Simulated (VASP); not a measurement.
# Density of states of BiPO₄

BiPO₄ in the monoclinic space group P2₁/m, a = 4.734 Å, b = 7.187 Å, c = 4.734 Å and β = 95.2°. Computed with r²SCAN in VASP (7 × 5 × 7 k-points). The cell was relaxed with r²SCAN. Zero is the top of the valence band.

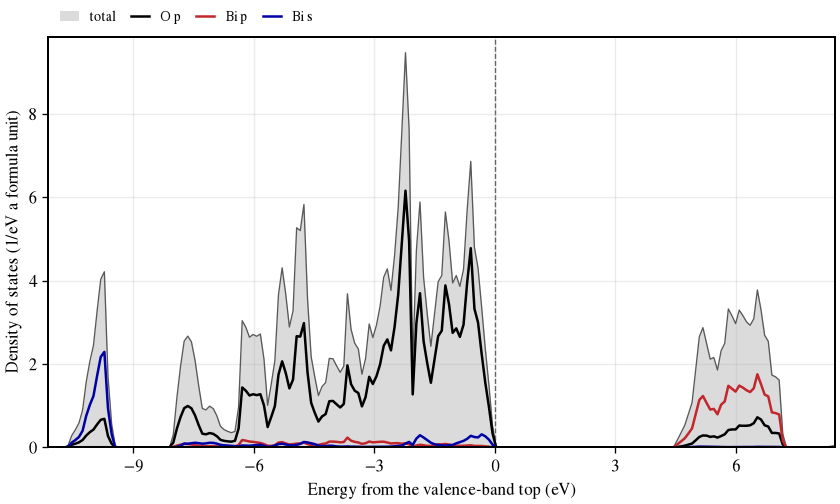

## Read from the plot

1. How wide is the gap?
2. What is the uppermost eV of filled states made of?
3. What makes up the first eV above the gap?

## Answers

1. 4.47 eV on this mesh, 4.34 eV along a band path.
2. Mostly O p (about 70 %).
3. Mainly Bi p (about 45 %).

Gaps from r²SCAN tend to be too small. Shares are parts of the total, and like the curves by orbital they count only what lies inside spheres round the atoms. The run leaves out spin–orbit coupling, which for Bi splits and shifts bands noticeably. The structure is taken as given: this run doesn't tell whether it is the form that the compound takes at room conditions.

Cost of the run (VASP, SCF and DOS, r2SCAN, BiPO4, 12 atoms, k-mesh 7×5×7, cutoff 520 eV): 3 min of wall time on 8 MPI ranks of Intel Xeon 6975P-C (Granite Rapids), shared host.
